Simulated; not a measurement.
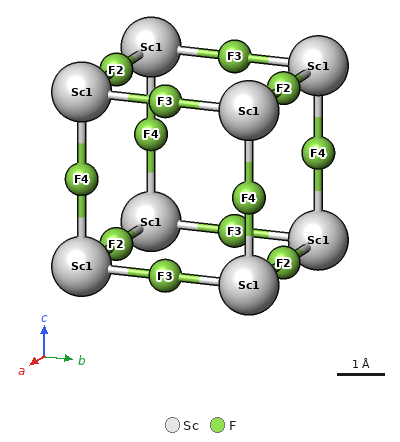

**Figure 1.** The input geometry (ball-and-stick view of the cell of the calculation, seen slightly off an axis; atoms are numbered from 1 in the order of the input). An atom can appear more than once, as a periodic image. Near neighbours in the periodic cell (some may lie outside the picture): Sc has 6 F at 1.96 Å; F has 2 Sc at 1.96 Å.

# Single-point calculation of ScF$_{3}$

ScF$_{3}$ (Pm-3m, 4 atoms in the cell), computed with DFT, r2SCAN, PAW with the program's default frozen-core files, scalar-relativistic; levels at fixed fractional wave vectors of a strained or displaced cell, no spin polarisation.

The structure derives from an entry of the Crystallography Open Database. It belongs to a series of runs on one base structure; here: under 10 GPa. Figures and captions count atoms from 1; the log counts them from 0 in places.

## What the program printed
```
Engine: dft, x86_64-unknown-linux-gnu
Pseudopotentials: kind: paw
Pseudopotential: Sc, paw, valence charge 11, recommended cutoff 500 eV (meta_gga), Sc.paw
Pseudopotential: F, paw, valence charge 7, recommended cutoff 500 eV (meta_gga), F.paw
Functional definition: r2SCAN
  parameter k0 = 0.174
  parameter k1 = 0.065
  parameter a1 = 4.9479
  exchange = r2scan_x(k0 = k0, k1 = k1, a1 = a1)
  correlation = r2scan_c
Crystal: 4 atoms, lattice volume = 60.145 Å³
Basis set: ecut = 500 eV, 1551 PW (Γ), exchange–correlation on 120×120×120 points (64 copies of the dense FFT grid, shifted against one another)
Bands: 20, of which v1, the nominal top of the filled ones, is band 16 counted from 1 (15 counted from 0)
Symmetry: 6 space group operations
Space group: R32 (ITA 155), of the structure as read, at distance tolerance 3.9e-5 Å
k-points: 32 of 216 (time reversal used)
Non-local potential: Sc, projectors of the file, l = 0: 3, l = 1: 2, l = 2: 3, l = 3: 1
Non-local potential: F, projectors of the file, l = 0: 2, l = 1: 2, l = 2: 1
PAW form: soft (Blöchl's): semilocal exchange-correlation on the pseudo side does not see the compensation charge
PAW frozen core: Sc, regenerated for the run's functional (the file was generated under x = pbe(κ = 0.804, μ = 0.2195149727645171), c = pbe(β = 0.06672455060314922))
PAW frozen core: F, regenerated for the run's functional (the file was generated under x = pbe(κ = 0.804, μ = 0.2195149727645171), c = pbe(β = 0.06672455060314922))
PAW one-centre angular grid: Sc, 590 points (default); XC on 160 Gauss nodes
PAW one-centre angular grid: F, 302 points (default); XC on 160 Gauss nodes
Initial density: superposition of atomic densities (neutral atoms: chi_scale 0, normalization atom), corrected by the library's trained network
Initial wavefunctions: pseudopotential atomic-orbital guess
Functional: x = r2scan, c = r2scan; τ floored in thin density (d = 2e-4 eV/Å³)
SCF iter   1: F=—  HF=-4577.997076 eV  |F-HF|=—  |Δ(HF+E_count)|=         —  Δρ=1.28e-2  dr2=9.33e-2  dr2_τ=1.37e-1  ethr=1.77e-3  ⟨swp⟩=4.0  Hψ=2641  notcnv=0  defer=34
preconditioner: auto → Resta (q_TF=auto, 2.456 Å⁻¹)  ε∞=2.9  [insulator: Δε(μ)=7.935 eV  Ē_g=19.249 eV  n_scr=18 (ndim 8)  ℏωp=26.2 eV  f_vac=0.276  ε∞_Penn≈2.9]
SCF iter   2: F=—  HF=-4578.047698 eV  |F-HF|=—  |Δ(HF+E_count)|=   5.06e-2  Δρ=5.03e-3  dr2=5.10e-3  dr2_τ=2.21e-3  ethr=2.91e-4  ⟨swp⟩=2.0  Hψ=1353  notcnv=0  defer=31
SCF iter   3: F=—  HF=-4578.047329 eV  |F-HF|=—  |Δ(HF+E_count)|=   3.68e-4  Δρ=2.03e-3  dr2=1.19e-3  dr2_τ=2.14e-4  ethr=1.59e-5  ⟨swp⟩=2.7  Hψ=1208  notcnv=0  defer=55
SCF iter   4: F=—  HF=-4578.047235 eV  |F-HF|=—  |Δ(HF+E_count)|=   9.44e-5  Δρ=3.17e-4  dr2=2.42e-5  dr2_τ=8.39e-6  ethr=3.73e-6  ⟨swp⟩=2.1  Hψ=1025  notcnv=0  defer=55
SCF iter   5: F=—  HF=-4578.047257 eV  |F-HF|=—  |Δ(HF+E_count)|=   2.20e-5  Δρ=4.00e-5  dr2=8.41e-7  dr2_τ=1.37e-7  ethr=7.55e-8  ⟨swp⟩=2.0  Hψ=1165  notcnv=0  defer=52
SCF iter   6: F=—  HF=-4578.047259 eV  |F-HF|=—  |Δ(HF+E_count)|=   2.00e-6  Δρ=8.80e-6  dr2=4.32e-8  dr2_τ=5.02e-9  ethr=2.63e-9  ⟨swp⟩=2.0  Hψ=1036  notcnv=0  defer=2
SCF iter   7: F=—  HF=-4578.047259 eV  |F-HF|=—  |Δ(HF+E_count)|=   1.80e-7  Δρ=1.76e-6  dr2=2.79e-9  dr2_τ=1.31e-10  ethr=1.35e-10  ⟨swp⟩=2.8  Hψ=1271  notcnv=0  defer=3
SCF iter   8: F=-4578.047259 eV  HF=-4578.047259 eV  |F-HF|=3.91e-11  |Δ(HF+E_count)|=   1.29e-8  Δρ=4.22e-7  dr2=7.41e-11  dr2_τ=8.53e-12  ethr=1.00e-12  ⟨swp⟩=5.1  Hψ=3251  notcnv=0
SCF 1 converged in 8 iterations: F = -4578.047259 eV  dr2 = 7.41e-11
  greatest PAW one-centre occupation: 1.000 electrons in one spin orbital (limit 2), on the Sc atom at site 0 (counted from 0), in its partial waves of l = 1
NSCF: frozen V_eff on 8 k-points
SCF converged after 8 iterations
Free energy (F): -4578.047259 eV
Harris-Foulkes:  -4578.047259 eV  (|F-HF|=3.91e-11)
Internal energy: -4578.047259 eV  (E = F + TS)
E sigma→0 (E₀):  -4578.047259 eV
Fermi energy:    -0.238747 eV
--- Per-component energies (eV) ---
  E_band       = -401.998724
  E_kinetic    = 891.946990
  E_local      = -3313.903121  (includes V_loc(G=0)·N_el)
  E_nonlocal   = 294.767845
  E_hartree    = 1256.081220
  E_xc         = -340.857475
  E_vxc        = -494.694963  (∫ρ·V_xc dr)
  E_paw        = -1572.279512  (= ΣΔE_a)
  E_vpaw       = -327.668504  (= ΣTr[D̂ρ^β])
  E_aug_tail   = 0.002897  (compensation charges beyond the density's cutoff)
  E_vtau       = 35.388099  (kinetic-family band-sum trace: ∫τ·v_τ [+ j·A + Jᵃ·Aᵃ] dr)
  E_ewald      = -1793.473436
  E_core_change = -0.332666  (= ΣΔE_core)
  E_smearing   = -0.000000  (= −TS)
  E_closure    = 0.000000  (closes the sum)
  Σ components = -4578.047259   (vs F -4578.047259, Δ=0.00e0)
--- Forces (eV/Å), atoms counted from 1 ---
  atom   1  Sc     0.00000000     0.00000000     0.00000000
  atom   2  F     -0.00002452     0.00004247     0.00000000
  atom   3  F     -0.00002452    -0.00004247    -0.00000000
  atom   4  F      0.00004904     0.00000000     0.00000000
  max |Σ_I F_I| component: 1.36e-20 eV/Å
--- Stress (GPa, compression-positive) ---
       10.045219       0.000000       0.000000
        0.000000      10.045219      -0.000000
        0.000000      -0.000000      10.047288
  P = ⅓ Tr σ = 10.0459 GPa (100.459 kbar)
--- Band table (eV; the first three rows and the last of 32) ---
  k-point 0: bands = ["-47.2940", "-25.0385", "-25.0385", "-25.0385", "-21.5575", "-21.3060", "-21.3060", "-1.9382", "-1.9382", "-1.9381", "-0.8916", "-0.8914", "-0.8914", "-0.7628", "-0.7628", "-0.7626", "7.2125", "7.2125", "7.2125", "8.5594"]
  k-point 1: bands = ["-47.2921", "-25.2615", "-25.0369", "-25.0369", "-21.4940", "-21.3045", "-21.0114", "-2.2203", "-1.9064", "-1.9063", "-1.1037", "-0.9979", "-0.9978", "-0.9258", "-0.7904", "-0.7902", "7.2242", "7.4619", "7.4619", "8.9356"]
  k-point 2: bands = ["-47.2884", "-25.6263", "-25.0338", "-25.0337", "-21.4710", "-21.3015", "-20.3851", "-2.9819", "-1.8066", "-1.8065", "-1.4762", "-1.2810", "-1.2810", "-0.9936", "-0.7981", "-0.7979", "7.2478", "7.9616", "7.9616", "9.2377"]
  k-point 31: bands = ["-47.2718", "-25.7660", "-25.7660", "-25.7659", "-20.0743", "-20.0743", "-20.0743", "-3.3976", "-3.3976", "-3.3223", "-2.7084", "-2.7084", "-2.7082", "-0.2388", "-0.2388", "-0.2387", "9.0273", "9.0274", "9.0274", "12.2770"]
```

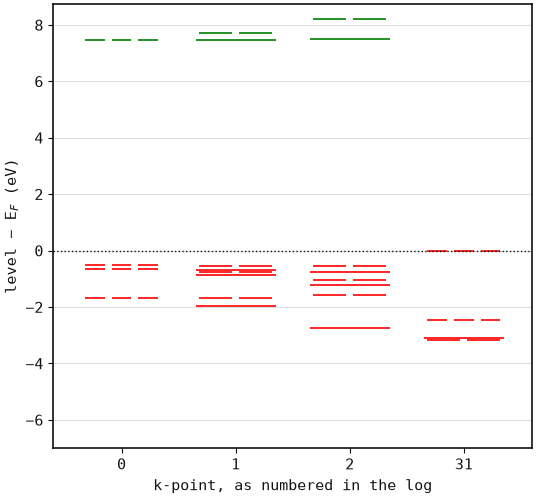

**Figure 2.** Kohn–Sham levels near the Fermi level (dotted) at the few k-points that the log prints; levels within 0.02 eV of each other stand side by side. Among these points the highest filled and lowest empty levels are 7.45 eV apart, which is the gap on the mesh.

This output came from the following input.

## Input file
```yaml
crystal:
  lattice:
    - [2.77052531757, 1.59956353789, 2.26196297317]
    - [-2.77052531757, 1.59956353789, 2.26196297317]
    - [0.0, -3.19912707579, 2.26196297317]
  atoms:
    - { symbol: Sc, position: [0.0, 0.0, 0.0] }
    - { symbol: F, position: [0.5, -1.6510291e-05, 1.000016510291] }
    - { symbol: F, position: [1.000016510291, 0.5, -1.6510291e-05] }
    - { symbol: F, position: [-1.6510291e-05, 1.000016510291, 0.5] }
kpoints:
  mp_grid: { grid: [6, 6, 6] }
scf:
  occupations: { method: fixed }
  convergence: { dr2_threshold: 1.0e-10 }
hamiltonian:
  xc: r2scan
  pseudopotentials: { kind: paw }
output:
  forces: true
  stress: true
  eigenstates:
    kpoints:
      - [0.0, 0.0, 0.0]
      - [0.499909514, 0.499909514, 0.499909514]
      - [-0.5, 0.0, 0.0]
      - [0.0, -0.5, 0.0]
      - [0.0, 0.0, -0.5]
      - [-0.5, 0.5, 0.0]
      - [-0.5, 0.0, 0.5]
      - [0.0, -0.5, 0.5]
  eigenvalues: true
```

Run as:
```bash
dft run input.yaml --threads 1 --pin off --max-ram 3072MiB --backend cpu --events-out ev --progress --plain --runs-dir out
```

## Key numbers

```json
{"quantity": "outcome", "value": "converged"}
{"quantity": "space group (tolerance 0.01 Å)", "value": "Pm-3m (221)"}
{"quantity": "electrons treated", "value": "32"}
{"quantity": "free energy", "value": "−4578.0473 eV"}
{"quantity": "Fermi energy", "value": "−0.239 eV"}
{"quantity": "gap on the k-point mesh", "value": "7.45 eV"}
{"quantity": "pressure", "value": "10.05 GPa"}
{"quantity": "largest force (length of the vector)", "value": "under 0.001 eV/Å"}
{"quantity": "hardware", "value": "1 thread of Intel Xeon (Sapphire Rapids), 64 GiB of memory available, shared host"}
{"quantity": "wall time", "value": "7 s"}
{"quantity": "peak memory", "value": "0.49 GiB"}
```

The cell is under a pressure of 10.0 GPa at this level, so it is not at its equilibrium volume.
